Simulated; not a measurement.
# Phonons of AgCl, coloured by their Grüneisen parameters

Chlorargyrite (AgCl), cubic, space group Fm3̄m (No. 225), a = 5.354 Å. Phonons computed with LDA by linear response on a 4 × 4 × 4 mesh of wavevectors (a plane-wave cutoff of 420 eV and 8 × 8 × 8 k-points).

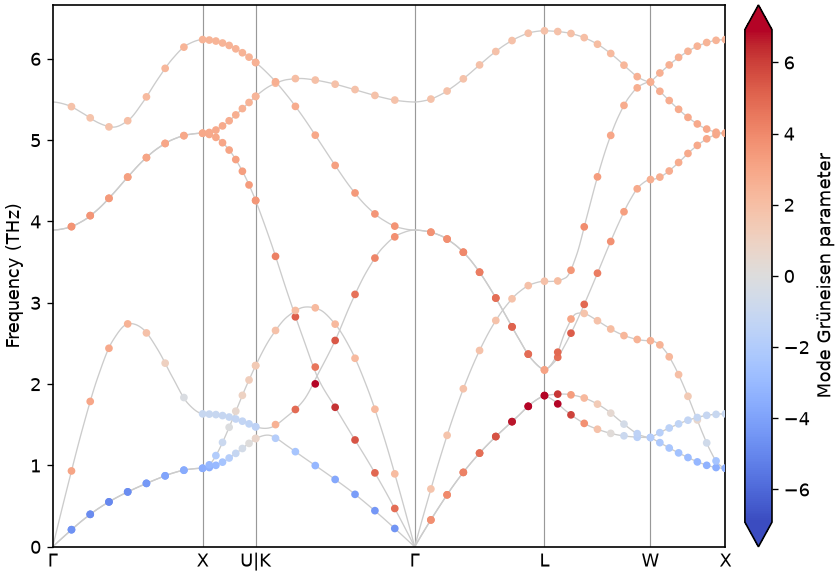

The Grüneisen parameter of a mode, −d ln ω / d ln V, tells how its frequency responds to a change of volume; here it comes from phonons at 98.5 and 101.5 % of the volume. Apart from Γ itself it runs on this path from −4.94 (between Γ and X, about 38 % of the way from Γ, 0.55 THz) to 10.62 (at L, 1.86 THz). 24 % of the points are negative: these modes stiffen as the crystal expands, and where they dominate, at low temperature, they can make it contract on heating.

Cost of the run (DFPT phonons, LDA, AgCl, 2 atoms, k-mesh 8×8×8, cutoff 420 eV, q-mesh 4×4×4): 70 s of wall time on 4 threads of Arm Neoverse V2, shared host.
